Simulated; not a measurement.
# Na vacancy in Na₂CrO₄: how the atoms around it move

A Na vacancy in Na₂CrO₄, a crystal with space group Cmcm: neutral, in a supercell of 55 atoms whose total spin moment was set to 1 μB. The atoms were relaxed with PBEsol.

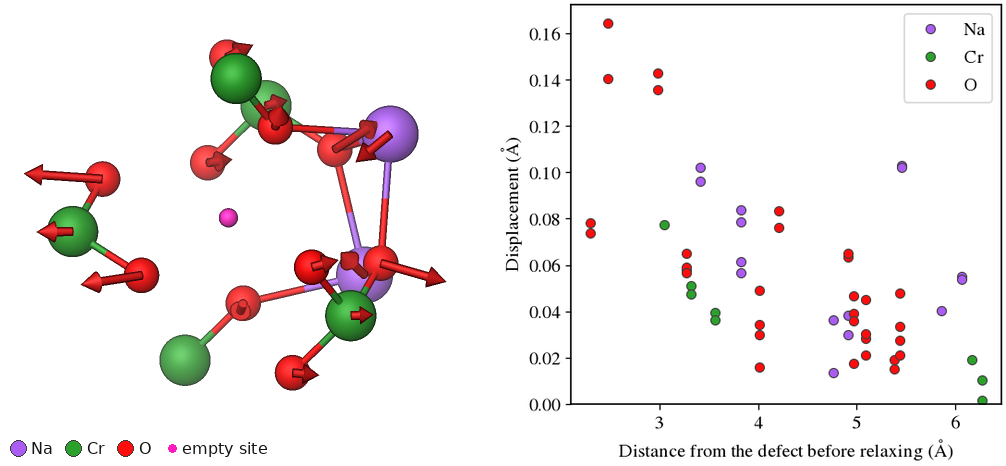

Left: the surroundings of the defect before relaxing, with arrows 9 times as long as the displacements. Right: how far each atom moves.

The nearest neighbours of the empty site are four O. Their distance from it grows from 2.39 to 2.49 Å on average. The largest displacement is 0.16 Å; beyond 4.6 Å, half the shortest distance between a defect and its periodic image, no atom moves by more than 0.11 Å.

Cost of the run (relaxation of atoms, PBEsol, spin-polarised, Na15Cr8O32, 55 atoms, k-mesh 1×1×1, cutoff 420 eV): 2.3 min of wall time on 4 threads of Arm Neoverse V2, shared host.
